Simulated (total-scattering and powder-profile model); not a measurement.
# TiS₂: G(r) from the crystal structure

TiS₂ in the trigonal space group P3̄m1, a = 3.412 Å and c = 5.695 Å. Total scattering of X-rays by this structure would give the G(r) below, computed and cut at Q = 18 Å⁻¹.

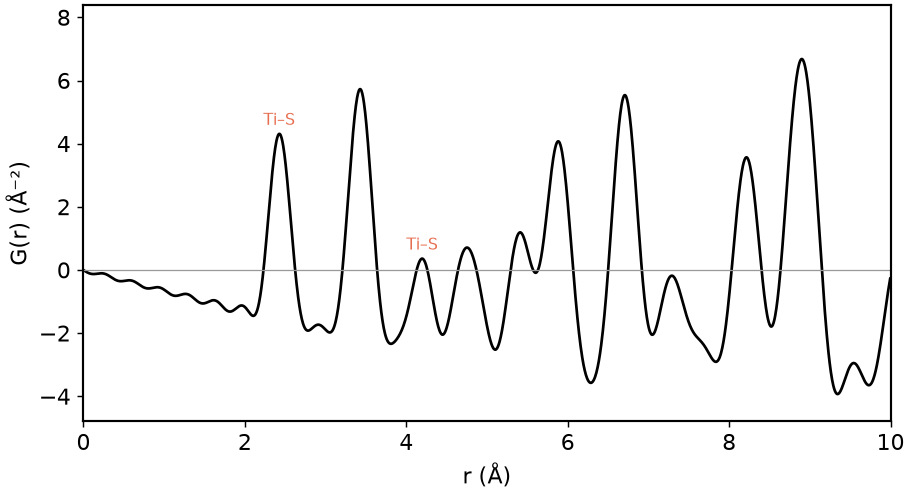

The first peak, at 2.43 Å, comes from Ti–S pairs: in the structure Ti has six S neighbours at 2.43 Å. Next come S–S pairs at 3.41 to 3.46 Å and Ti–Ti pairs at 3.41 Å. Below the first distance there are no pairs, so G(r) falls along −4πρ₀r, here with ρ₀ = 0.052 atoms/Å³; the ripples on that line and between the peaks come from the cut at Q = 18 Å⁻¹.
